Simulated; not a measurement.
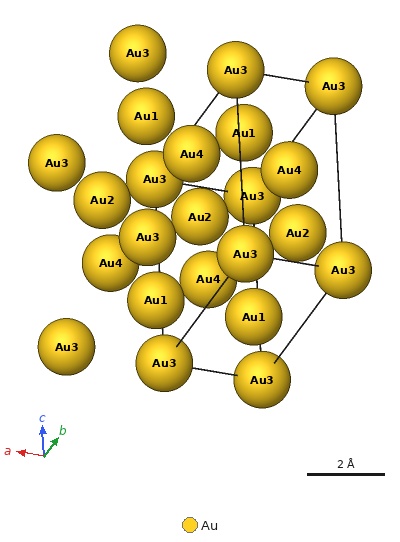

Figure 1. The starting structure (spheres-only view of the reduced cell, repeated 2 × 1 × 1, seen at an oblique angle; atoms are numbered from 1 in the order of the input).

# Run report: Au, geometry relaxation (part 1 of 2)

System: Au (R-3m, 4 atoms in the cell).
Method: DFT PBE, scalar-relativistic, plane waves, PAW, no spin polarisation.

The structure derives from an entry of the Crystallography Open Database. It belongs to a series of runs on one base structure; here: film's bulk on the substrate's plane, third vector and atoms relaxed. Figures and captions count atoms from 1; the log counts them from 0 in places.

Input file:
```yaml
crystal:
  lattice:
    - [5.680217882, 0.0, 0.0]
    - [-2.840108941, 4.9192129848, 0.0]
    - [-1.4200544705, 0.8198688308, 2.5025519008]
  atoms:
    - { symbol: Au, position: [0.0, 0.5, 0.0] }
    - { symbol: Au, position: [0.5, 0.5, 0.0] }
    - { symbol: Au, position: [0.0, 0.0, 0.0] }
    - { symbol: Au, position: [0.5, 0.0, 0.0] }
basis:
  ecutwfc: 420
kpoints:
  mp_grid: { grid: [6, 6, 14] }
hamiltonian:
  xc: pbe
scf:
  occupations: { method: gaussian, width: 0.1 }
output:
  forces: true
  stress: true
  eigenvalues: true
relax:
  adjacent_minimum: "off"
  f_tol: 0.01
  max_steps: 50
  cell: { fix: [a, b, gamma], stress_tol: 0.1 }
```

Run on 8 threads of Intel Xeon (Sapphire Rapids), 32 GiB of memory available, shared host.

Launch command:
```bash
dft run input.yaml --threads 8 --pin off --max-ram 20480MiB --backend cpu --events-out ev --progress --plain --runs-dir out
```

Output:
```
Engine: dft, x86_64-unknown-linux-gnu
Pseudopotentials: kind: paw
Pseudopotential: Au, paw, valence charge 19, recommended cutoff 420 eV (normal), Au.paw
Functional definition: PBE
  parameter kappa = 0.804
  parameter beta = 0.06672455060314922
  exchange = pbe_x(kappa = kappa, mu = beta*pi^2/3)
  correlation = pbe_c(beta = beta)
Crystal: 4 atoms, lattice volume = 69.927 Å³
Basis set: ecut = 420 eV, 1363 PW (Γ), exchange–correlation on 80×80×40 points (8 copies of the dense FFT grid, shifted against one another)
Bands: 46, of which v1, the nominal top of the filled ones, is band 38 counted from 1 (37 counted from 0)
Symmetry: 16 space group operations
Space group: R-3m (ITA 166), of the structure as read, at distance tolerance 4.1e-5 Å
k-points: 152 of 504
Non-local potential: Au, projectors of the file, l = 0: 3, l = 1: 2, l = 2: 2, l = 3: 1
PAW form: soft (Blöchl's): semilocal exchange-correlation on the pseudo side does not see the compensation charge
PAW one-centre angular grid: Au, 590 points (default); XC on 64 Gauss nodes
Initial density: superposition of atomic densities (neutral atoms: chi_scale 0, normalization atom), corrected by the library's trained network
Initial wavefunctions: pseudopotential atomic-orbital guess
Functional: x = pbe(κ = 0.804, μ = 0.2195149727645171), c = pbe(β = 0.06672455060314922)
SCF iter   1: F=—  HF=-52597.202330 eV  |F-HF|=—  |Δ(HF+E_count)|=         —  Δρ=1.98e-3  dr2=9.32e-4  ethr=1.77e-3  ⟨swp⟩=6.0  Hψ=22757  notcnv=0  defer=123
preconditioner: auto → Kerker (q_TF=auto, 2.766 Å⁻¹)  [metal: Δε(μ)=0.024 eV  Ē_g=10.619 eV  σ=0.100 eV  W_gap=0.13  n_scr=30 (ndim 8)  ℏωp=29.5 eV  f_vac=0.000  D(μ)=1.90/eV (n_scr^D=10)]
SCF iter   2: F=—  HF=-52597.205244 eV  |F-HF|=—  |Δ(HF+E_count)|=   2.91e-3  Δρ=1.07e-3  dr2=2.66e-4  ethr=1.23e-6  ⟨swp⟩=2.9  Hψ=14489  notcnv=0  defer=149
SCF iter   3: F=—  HF=-52597.205569 eV  |F-HF|=—  |Δ(HF+E_count)|=   3.25e-4  Δρ=1.23e-4  dr2=7.70e-6  ethr=3.50e-7  ⟨swp⟩=2.0  Hψ=9964  notcnv=0  defer=149
SCF iter   4: F=—  HF=-52597.205556 eV  |F-HF|=—  |Δ(HF+E_count)|=   1.29e-5  Δρ=3.25e-5  dr2=5.29e-7  ethr=1.01e-8  ⟨swp⟩=2.0  Hψ=9677  notcnv=0  defer=149
iter 5 did not close the SCF: its close was put off for the readings that it lacked (scf_convergence_deferred on its scf_iter line)
SCF iter   5: F=-52597.205556 eV  HF=-52597.205556 eV  |F-HF|=4.00e-10  |Δ(HF+E_count)|=   2.18e-8  Δρ=6.31e-6  dr2=2.22e-8  ethr=6.97e-10  ⟨swp⟩=2.1  Hψ=9904  notcnv=0  defer=149
SCF iter   6: F=-52597.205556 eV  HF=-52597.205556 eV  |F-HF|=1.09e-10  |Δ(HF+E_count)|=   4.18e-9  Δρ=9.31e-7  dr2=4.18e-10  ethr=2.92e-11  ⟨swp⟩=6.5  Hψ=27201  notcnv=0
SCF 1 converged in 6 iterations: F = -52597.205556 eV  dr2 = 4.18e-10
  greatest PAW one-centre occupation: 1.000 electrons in one spin orbital (limit 2), on the Au atom at site 3 (counted from 0), in its partial waves of l = 0
relax step   1: F+E_penalty+E_count = -52597.20555590 eV  Δ(F+E_penalty+E_count) = +0.000e0 eV  max|allowed force component| = 2.574e-29 eV/Å  Δτ_max = 0.0000 Å  P = +4.995 GPa  Ω = 69.927 Å³  fix = [a, b, gamma]  reactions: a +6.436, b +6.436 GPa; gamma -3.804 GPa/rad  (6 SCF iters, dr2 threshold 1.00e-7 eV, accepted)
Crystal: 4 atoms, lattice volume = 71.572 Å³
Basis set: ecut = 420 eV, 1413 PW (Γ), exchange–correlation on 80×80×40 points (8 copies of the dense FFT grid, shifted against one another)
Initial density: handed on by an earlier stage of this run
Initial wavefunctions: those handed on with the density
iter 1 solved again at ethr=3.04e-6 eV; its pass at ethr=3.10e-3 eV (dr2=2.31e-3 eV) is discarded
SCF iter   1: F=—  HF=-52597.209686 eV  |F-HF|=—  |Δ(HF+E_count)|=         —  Δρ=2.16e-3  dr2=2.34e-3  ethr=3.04e-6  ⟨swp⟩=1.8  Hψ=33929  notcnv=0
preconditioner: auto → Kerker (q_TF=auto, 2.756 Å⁻¹)  [metal: Δε(μ)=0.004 eV  Ē_g=10.439 eV  σ=0.100 eV  W_gap=0.02  n_scr=30 (ndim 8)  ℏωp=29.1 eV  f_vac=0.000  D(μ)=1.72/eV (n_scr^D=8)]
SCF iter   2: F=—  HF=-52597.209343 eV  |F-HF|=—  |Δ(HF+E_count)|=   3.43e-4  Δρ=1.24e-3  dr2=6.85e-4  ethr=3.04e-6  ⟨swp⟩=1.0  Hψ=6992  notcnv=0
SCF iter   3: F=—  HF=-52597.209281 eV  |F-HF|=—  |Δ(HF+E_count)|=   6.13e-5  Δρ=2.21e-4  dr2=2.53e-5  ethr=9.02e-7  ⟨swp⟩=2.8  Hψ=10457  notcnv=0
SCF iter   4: F=—  HF=-52597.209292 eV  |F-HF|=—  |Δ(HF+E_count)|=   1.02e-5  Δρ=6.00e-5  dr2=1.95e-6  ethr=3.33e-8  ⟨swp⟩=2.0  Hψ=9378  notcnv=0
SCF iter   5: F=-52597.209292 eV  HF=-52597.209292 eV  |F-HF|=3.27e-8  |Δ(HF+E_count)|=   5.22e-7  Δρ=1.38e-5  dr2=1.35e-7  ethr=5.26e-10  ⟨swp⟩=5.2  Hψ=26819  notcnv=0
SCF 2 converged in 5 iterations: F = -52597.209292 eV  dr2 = 1.35e-7
relax step   2: F+E_penalty+E_count = -52597.20929213 eV  Δ(F+E_penalty+E_count) = -3.736e-3 eV  max|allowed force component| = 2.958e-29 eV/Å  Δτ_max = 0.0000 Å  P = +1.991 GPa  Ω = 71.572 Å³  energy of the carried Pulay correction = -5.305e-4 eV  fix = [a, b, gamma]  reactions: a +3.718, b +3.718 GPa; gamma -2.207 GPa/rad  (5 SCF iters, dr2 threshold 4.00e-7 eV, accepted)
Crystal: 4 atoms, lattice volume = 70.956 Å³
Basis set: ecut = 420 eV, 1399 PW (Γ), exchange–correlation on 80×80×40 points (8 copies of the dense FFT grid, shifted against one another)
iter 1 solved again at ethr=5.60e-7 eV; its pass at ethr=3.10e-3 eV (dr2=4.26e-4 eV) is discarded
SCF iter   1: F=—  HF=-52597.213181 eV  |F-HF|=—  |Δ(HF+E_count)|=         —  Δρ=7.78e-4  dr2=3.09e-4  ethr=5.60e-7  ⟨swp⟩=2.4  Hψ=33320  notcnv=0
preconditioner: auto → Kerker (q_TF=auto, 2.760 Å⁻¹)  [metal: Δε(μ)=0.018 eV  Ē_g=10.505 eV  σ=0.100 eV  W_gap=0.10  n_scr=30 (ndim 8)  ℏωp=29.2 eV  f_vac=0.000  D(μ)=1.68/eV (n_scr^D=6)]
SCF iter   2: F=—  HF=-52597.213137 eV  |F-HF|=—  |Δ(HF+E_count)|=   4.40e-5  Δρ=4.48e-4  dr2=9.17e-5  ethr=4.07e-7  ⟨swp⟩=1.0  Hψ=6992  notcnv=0
SCF iter   3: F=—  HF=-52597.213129 eV  |F-HF|=—  |Δ(HF+E_count)|=   7.95e-6  Δρ=8.02e-5  dr2=2.67e-6  ethr=1.21e-7  ⟨swp⟩=2.3  Hψ=9762  notcnv=0
SCF iter   4: F=-52597.213130 eV  HF=-52597.213130 eV  |F-HF|=2.87e-8  |Δ(HF+E_count)|=   1.38e-6  Δρ=1.73e-5  dr2=1.81e-7  ethr=5.26e-10  ⟨swp⟩=5.4  Hψ=26577  notcnv=0
SCF 3 converged in 4 iterations: F = -52597.213130 eV  dr2 = 1.81e-7
relax step   3: F+E_penalty+E_count = -52597.21313008 eV  Δ(F+E_penalty+E_count) = -3.838e-3 eV  max|allowed force component| = 4.102e-29 eV/Å  Δτ_max = 0.0000 Å  P = +3.037 GPa  Ω = 70.956 Å³  energy of the carried Pulay correction = -3.333e-4 eV  fix = [a, b, gamma]  reactions: a +4.663, b +4.663 GPa; gamma -2.749 GPa/rad  (4 SCF iters, dr2 threshold 4.00e-7 eV, accepted)
Crystal: 4 atoms, lattice volume = 70.838 Å³
Basis set: ecut = 420 eV, 1391 PW (Γ), exchange–correlation on 80×80×40 points (8 copies of the dense FFT grid, shifted against one another)
iter 1 solved again at ethr=3.23e-7 eV; its pass at ethr=3.10e-3 eV (dr2=2.46e-4 eV) is discarded
SCF iter   1: F=—  HF=-52597.213621 eV  |F-HF|=—  |Δ(HF+E_count)|=         —  Δρ=2.79e-4  dr2=2.47e-5  ethr=3.23e-7  ⟨swp⟩=2.9  Hψ=29861  notcnv=0
preconditioner: auto → Kerker (q_TF=auto, 2.760 Å⁻¹)  [metal: Δε(μ)=0.020 eV  Ē_g=10.522 eV  σ=0.100 eV  W_gap=0.11  n_scr=30 (ndim 8)  ℏωp=29.3 eV  f_vac=0.000  D(μ)=1.69/eV (n_scr^D=6)]
SCF iter   2: F=—  HF=-52597.213619 eV  |F-HF|=—  |Δ(HF+E_count)|=   2.03e-6  Δρ=1.62e-4  dr2=8.22e-6  ethr=3.25e-8  ⟨swp⟩=1.4  Hψ=7399  notcnv=0
SCF iter   3: F=-52597.213619 eV  HF=-52597.213619 eV  |F-HF|=1.50e-8  |Δ(HF+E_count)|=   2.80e-7  Δρ=1.96e-5  dr2=2.30e-7  ethr=3.94e-10  ⟨swp⟩=3.8  Hψ=30351  notcnv=0
SCF 4 converged in 3 iterations: F = -52597.213619 eV  dr2 = 2.30e-7
relax step   4: F+E_penalty+E_count = -52597.21361852 eV  Δ(F+E_penalty+E_count) = -4.884e-4 eV  max|allowed force component| = 2.840e-29 eV/Å  Δτ_max = 0.0000 Å  P = +3.254 GPa  Ω = 70.838 Å³  energy of the carried Pulay correction = -2.948e-4 eV  fix = [a, b, gamma]  reactions: a +4.847, b +4.847 GPa; gamma -2.854 GPa/rad  (3 SCF iters, dr2 threshold 3.00e-7 eV, accepted)
Crystal: 4 atoms, lattice volume = 70.886 Å³
iter 1 solved again at ethr=2.88e-7 eV; its pass at ethr=3.10e-3 eV (dr2=2.19e-4 eV) is discarded
SCF iter   1: F=—  HF=-52597.213755 eV  |F-HF|=—  |Δ(HF+E_count)|=         —  Δρ=2.53e-4  dr2=1.59e-5  ethr=2.88e-7  ⟨swp⟩=2.9  Hψ=29781  notcnv=0
preconditioner: auto → Kerker (q_TF=auto, 2.760 Å⁻¹)  [metal: Δε(μ)=0.025 eV  Ē_g=10.518 eV  σ=0.100 eV  W_gap=0.14  n_scr=30 (ndim 8)  ℏωp=29.3 eV  f_vac=0.000  D(μ)=1.71/eV (n_scr^D=6)]
SCF iter   2: F=—  HF=-52597.213757 eV  |F-HF|=—  |Δ(HF+E_count)|=   2.46e-6  Δρ=1.47e-4  dr2=5.77e-6  ethr=2.09e-8  ⟨swp⟩=1.5  Hψ=7477  notcnv=0
SCF iter   3: F=-52597.213757 eV  HF=-52597.213757 eV  |F-HF|=2.61e-8  |Δ(HF+E_count)|=   2.25e-7  Δρ=1.14e-5  dr2=3.52e-8  ethr=7.04e-11  ⟨swp⟩=4.3  Hψ=31241  notcnv=0
SCF 5 converged in 3 iterations: F = -52597.213757 eV  dr2 = 3.52e-8
relax step   5: F+E_penalty+E_count = -52597.21375685 eV  Δ(F+E_penalty+E_count) = -1.383e-4 eV  max|allowed force component| = 1.420e-29 eV/Å  Δτ_max = 0.0000 Å  P = +3.177 GPa  Ω = 70.886 Å³  energy of the carried Pulay correction = -3.099e-4 eV  fix = [a, b, gamma]  reactions: a +4.763, b +4.763 GPa; gamma -2.811 GPa/rad  (3 SCF iters, dr2 threshold 5.35e-8 eV, accepted)
Initial wavefunctions: pseudopotential atomic-orbital guess (no wavefunctions were taken with the density)
iter 1 solved again at ethr=4.82e-9 eV; its pass at ethr=3.10e-3 eV (dr2=3.66e-6 eV) is discarded
SCF iter   1: F=—  HF=-52597.213942 eV  |F-HF|=—  |Δ(HF+E_count)|=         —  Δρ=1.98e-4  dr2=8.25e-7  ethr=4.82e-9  ⟨swp⟩=4.5  Hψ=45872  notcnv=0
SCF iter   2: F=—  HF=-52597.214017 eV  |F-HF|=—  |Δ(HF+E_count)|=   7.49e-5  Δρ=1.01e-4  dr2=2.17e-7  ethr=1.08e-9  ⟨swp⟩=1.0  Hψ=6992  notcnv=0
SCF iter   3: F=—  HF=-52597.214044 eV  |F-HF|=—  |Δ(HF+E_count)|=   2.66e-5  Δρ=2.40e-6  dr2=1.20e-9  ethr=2.86e-10  ⟨swp⟩=2.4  Hψ=12532  notcnv=0
SCF iter   4: F=—  HF=-52597.214044 eV  |F-HF|=—  |Δ(HF+E_count)|=   6.01e-9  Δρ=8.14e-7  dr2=2.19e-10  ethr=1.00e-12  ⟨swp⟩=5.6  Hψ=26811  notcnv=0
SCF iter   5: F=-52597.214044 eV  HF=-52597.214044 eV  |F-HF|=0.00e0  |Δ(HF+E_count)|=  3.93e-10  Δρ=8.59e-8  dr2=4.04e-12  ethr=1.00e-12  ⟨swp⟩=4.0  Hψ=21739  notcnv=0
SCF 6 converged in 5 iterations: F = -52597.214044 eV  dr2 = 4.04e-12
relax step   6: F+E_penalty+E_count = -52597.21404364 eV  Δ(F+E_penalty+E_count) = -2.868e-4 eV  max|allowed force component| = 2.761e-29 eV/Å  Δτ_max = 0.0000 Å  P = +3.174 GPa  Ω = 70.886 Å³  fix = [a, b, gamma]  reactions: a +4.761, b +4.761 GPa; gamma -2.810 GPa/rad  stress off target by 1.15e-2 GPa on what of the cell is left free  SCF on the basis re-selected at this cell (its energy is not comparable with the rows above)  (5 SCF iters)
```

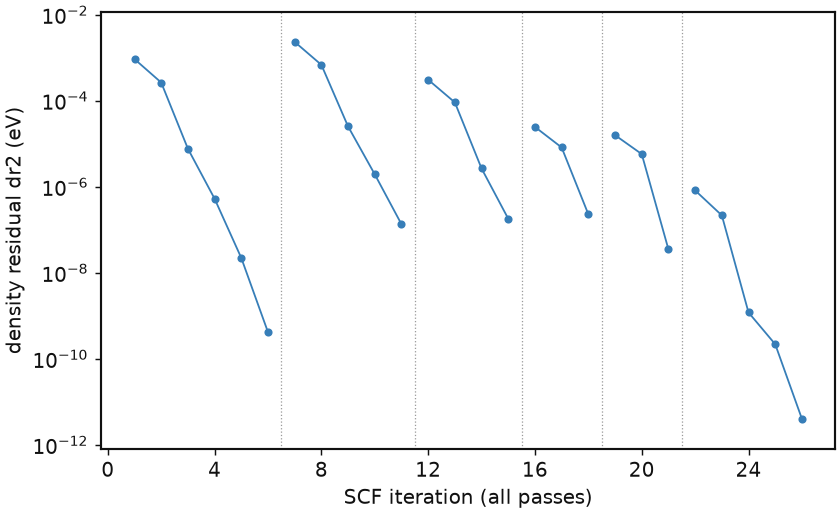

Figure 2. Convergence of the self-consistent field: density residual dr2 against the SCF iteration. The dotted lines part the SCF passes of the relaxation: geometry steps, rejected trials and re-solves on a re-selected basis. The 6 passes take 3 to 6 iterations each, 26 in all.

Time and hardware: the PBE cell relaxation behind this (4 atoms in its input) took 12 s (wall time) on 8 threads of Intel Xeon Platinum 8488C (Sapphire Rapids). The machine was shared with other jobs. The program was a development build.
